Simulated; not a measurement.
# NdSb: which magnetic order is lowest, part 2 of 2

A self-consistent run ends on one state, which hangs on the start. Several orders of NdSb are therefore started and their energies compared.

Plane-wave spin-polarised DFT; first run at PBE with U = 6 eV on Nd f; each input names its own settings.

So far, largest site moment (μB): step 2 (order 1, typed as ferro +) 3.02; step 3 (run 2 (antiferro q=(0,0,1/2) +−)) 3.04.

In doubt: a part-filled 4f shell, where there is one, can sit in one of many states (steps 4, 5), so energies may not be the lowest and differences between runs may mislead.

## 4. Start 3: antiferro q=(0,1/2,1/2) +−

Level of this step: PBE with U = 6 eV on Nd f; plane-wave spin-polarised DFT, collinear, default PAW files, self-consistent single point.

The density is converged from the given moments; the state reached depends on that start.

The shells start from the occupation matrices of the lowest run so far, in the hope that the orders share one orbital state.

This order needs a doubled cell of 4 atoms.

This run holds the same structure in another cell (b 4.482 → 8.963 Å, c 8.963 → 7.762 Å, α 60.0 → 30.0°, β 60.0 → 54.7°).

The input, input.yaml:

```yaml
crystal:
  lattice:
    - [0.0, 3.169, 3.169]
    - [6.338, 0.0, 6.338]
    - [6.338, 3.169, 3.169]
  atoms:
    - { symbol: Nd, position: [0.0, 0.0, 0.0], spin: 3.0 }
    - { symbol: Nd, position: [0.0, 0.5, 0.0], spin: -3.0 }
    - { symbol: Sb, position: [0.5, 0.0, 0.5] }
    - { symbol: Sb, position: [0.5, 0.5, 0.5] }
magnetization:
  spin_polarized: true
kpoints:
  mp_grid: { grid: [12, 6, 12] }
hamiltonian:
  xc: pbe
  hubbard:
    occupation_matrices:
      a0_more:
        matrix:
          - [0.2341, -0.0001, -0.0001, 0.4093, -0.0001, -0.0001, 0.0001]
          - [-0.0001, 0.9672, -0.0001, 0.0001, 0.0003, 0.1586, 0.0]
          - [-0.0001, -0.0001, 0.1745, -0.0001, -0.0001, 0.0, -0.3632]
          - [0.4093, 0.0001, -0.0001, 0.773, -0.0003, -0.0001, -0.0001]
          - [-0.0001, 0.0003, -0.0001, -0.0003, 0.002, 0.0, 0.0003]
          - [-0.0001, 0.1586, 0.0, -0.0001, 0.0, 0.0398, -0.0001]
          - [0.0001, 0.0, -0.3632, -0.0001, 0.0003, -0.0001, 0.8325]
      a0_less:
        matrix:
          - [0.0081, 0.0, 0.0, -0.0004, 0.0, 0.0, 0.0]
          - [0.0, 0.0047, 0.0, 0.0001, 0.0, -0.0023, 0.0]
          - [0.0, 0.0, 0.0055, -0.0001, 0.0, 0.0, 0.0025]
          - [-0.0004, 0.0001, -0.0001, 0.0033, 0.0, 0.0, 0.0]
          - [0.0, 0.0, 0.0, 0.0, 0.002, 0.0, 0.0]
          - [0.0, -0.0023, 0.0, 0.0, 0.0, 0.0067, -0.0001]
          - [0.0, 0.0, 0.0025, 0.0, 0.0, -0.0001, 0.0059]
    sites:
      - { site: 0, l: f, u_eff: 6.0, starting_ns: [{ spin: up, occupation_matrix: a0_more }, { spin: down, occupation_matrix: a0_less }] }
      - { site: 1, l: f, u_eff: 6.0, starting_ns: [{ spin: up, occupation_matrix: a0_less }, { spin: down, occupation_matrix: a0_more }] }
scf:
  occupations: { method: fermi_dirac, width: 0.15 }
  lower_state_search: "off"
checkpoint:
  write: ground.run
  compress: false
  write_wavefunctions: false
  write_every: 100000
```

On the command line:

```sh
$ dft run input.yaml --threads 2 --pin off --max-ram 5120MiB --backend cpu --events-out ev --progress --plain --runs-dir out
```

Numbers of over 12 decimals in the logs are rounded to 6 here.

What it wrote:

```text
[...]
Crystal: 4 atoms, lattice volume = 127.300 Å³
Basis set: ecut = 420 eV, 2477 PW (Γ)
Bands: 39, of which v1, the nominal top of the filled ones, is band 29 counted from 1 (28 counted from 0)
Symmetry: 2 space group operations
k-points: 436 of 864
[...]
Starting moments: Σ|m| = 6 μB on 2 of 4 sites
[...]
k-point 1 ↑: bands = [... 25 lower, 10.3188, 10.7027, 10.8611, 10.8940, 10.9196, 11.9825, 11.9853, 12.0222, ... 12 higher]
  k-point 2 ↑: bands = [... 25 lower, 9.7205, 9.9585, 10.2613, 10.2669, 11.3850, 12.0551, 12.1238, 12.1744, ... 12 higher]
  k-point 435 ↓: bands = [... 25 lower, 9.0659, 9.2070, 9.2262, 9.2308, 12.0788, 12.1318, 12.1422, 12.2511, ... 12 higher]
Occupation matrices written to <dir>
[key lines of the parts left out:]
SCF converged after 17 iterations (15 of them on 39 bands)
Magnetization: 0.0000 μB (29.0000 up, 29.0000 down)
Free energy (F): -27634.039052 eV
Fermi energy:    10.837708 eV
```

Elapsed: 5.5 min, on 2 threads of Arm Neoverse N1, shared host; peak memory 3.5 GiB; 11 min of CPU time.

Site moment by atom:

```
atom  site moment (μB)
 Nd1              3.03
 Nd2             -3.03
 Sb3              0.02
 Sb4             -0.02
```

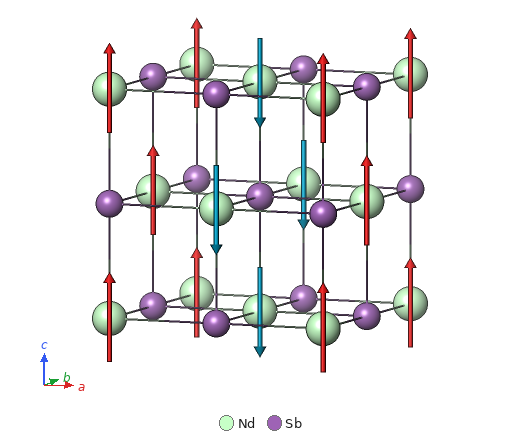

Site moment as arrows, the longest 3.03 μB. Up and down stand for the sign. Arrows give size and sign along the axis of quantisation, drawn up and down the page. The two directions have two colours. Some periodic images of atoms are drawn too.

The run ends antiferromagnetic, with moments up to 3.03 μB, 1.21 meV an atom below the first run in free energy.

## 5. Order 4, typed as ferro +

A self-consistent run from these starting moments shows which magnetic state they lead to.

The same order again, its shells started from the orbital state of the lowest run.

Edit input.yaml of step 4 so:

```diff
@@ -3,8 +3,6 @@
     - [0.0, 3.169, 3.169]
-    - [6.338, 0.0, 6.338]
-    - [6.338, 3.169, 3.169]
+    - [3.169, 0.0, 3.169]
+    - [3.169, 3.169, 0.0]
   atoms:
     - { symbol: Nd, position: [0.0, 0.0, 0.0], spin: 3.0 }
-    - { symbol: Nd, position: [0.0, 0.5, 0.0], spin: -3.0 }
-    - { symbol: Sb, position: [0.5, 0.0, 0.5] }
     - { symbol: Sb, position: [0.5, 0.5, 0.5] }
@@ -13,3 +11,3 @@
 kpoints:
-  mp_grid: { grid: [12, 6, 12] }
+  mp_grid: { grid: [12, 12, 12] }
 hamiltonian:
@@ -38,3 +36,2 @@
       - { site: 0, l: f, u_eff: 6.0, starting_ns: [{ spin: up, occupation_matrix: a0_more }, { spin: down, occupation_matrix: a0_less }] }
-      - { site: 1, l: f, u_eff: 6.0, starting_ns: [{ spin: up, occupation_matrix: a0_less }, { spin: down, occupation_matrix: a0_more }] }
 scf:
```

What it wrote:

```text
[...]
Crystal: 2 atoms, lattice volume = 63.650 Å³
Basis set: ecut = 420 eV, 1243 PW (Γ)
Bands: 20, of which v1, the nominal top of the filled ones, is band 15 counted from 1 (14 counted from 0)
Symmetry: 2 space group operations
k-points: 868 of 1728
[...]
Starting moments: Σ|m| = 3 μB on 1 of 2 sites
[...]
k-point 1 ↑: bands = [... 11 lower, 5.2680, 5.2700, 10.6657, 10.8449, 10.8449, 11.8340, 11.8341, 11.8615, ... 4 higher]
  k-point 2 ↑: bands = [... 11 lower, 5.2645, 5.2727, 9.6929, 10.2144, 10.2144, 11.9434, 12.0447, 12.0447, ... 4 higher]
  k-point 867 ↓: bands = [... 11 lower, 9.0121, 9.0121, 13.3362, 13.4304, 13.4304, 13.4859, 14.1135, 14.1136, ... 4 higher]
Occupation matrices written to <dir>
[key lines of the parts left out:]
SCF converged after 14 iterations (12 of them on 20 bands)
Magnetization: 3.0234 μB (16.0117 up, 12.9883 down)
Free energy (F): -13817.017112 eV
Fermi energy:    10.838796 eV
```

Elapsed: 4 min, on 2 threads; peak memory 2.3 GiB.

The run ends ferromagnetic, with moments up to 3.02 μB.

It ends on the same state as the earlier run of this order.

## 6. Ranking

Lowest of the starts tried; no proof of the ground state. Ranking, by row:

```
               typed order        final state  order kept  energy over the lowest (meV an atom)  energy (meV a magnetic atom)  largest moment (μB)  net moment (μB a cell)  atoms
  antiferro q=(0,0,1/2) +-  antiferromagnetic         yes                                     0                             0                3.043                       0      4
antiferro q=(0,1/2,1/2) +-  antiferromagnetic         yes                                 0.952                         1.904                3.032                       0      4
                   ferro +      ferromagnetic         yes                                 2.159                         4.318                3.016                   3.023      2
```

## 7. What came out

| Item | Value |
| --- | --- |
| lowest state found | antiferromagnetic (typed antiferro q=(0,0,1/2) +−) |
| largest site moment in that state | 3.04 μB |
| net moment a cell in that state | 0 μB |
| next state | antiferromagnetic, 1.90 meV a magnetic atom higher |

In words: Of the runs that finished, the antiferromagnetic state from the start «antiferro q=(0,0,1/2) +−» lies lowest, with moments up to 3.04 μB, 1.9 meV a magnetic atom below the next, another antiferromagnetic state. The two lowest states lie so close that the mesh, the functional or spin–orbit coupling could swap them. The moments on Nd change by no more than 1 % between the orders, so they keep their size.

Caveats: Only free energies at a smearing of 0.15 eV are compared; with states at the Fermi level the differences shift at zero width. Only 3 distinct end states were reached, which is no proof of the ground state: further patterns and wavevectors are not in the ranking. The cell is a database entry; whether it is the phase that this substance takes at low temperature was not checked, so the results belong to this structure alone. The program's own search for lower states was off in the run that this rests on. Open f shells have many stationary orbital fillings and no spin–orbit coupling acts here, so the state need not be the lowest and spin-only moments miss the orbital part.

[Logs and program files are shortened in this print: banners, set-up blocks, solver, clock and traceback lines can be left out without a mark of their own.]

[Logs are printed without paths, hosts, clocks, repeated set-up lines and the standing remarks that a program may print on its own settings, such as how far it seeks lower states.]

[Hosts, paths, dates, database ids (printed as entryN), source tags and the programs' standing remarks are cut or masked in the printed files.]

[Where a cell is said to come from a database of computed structures, the database is the Materials Project.]
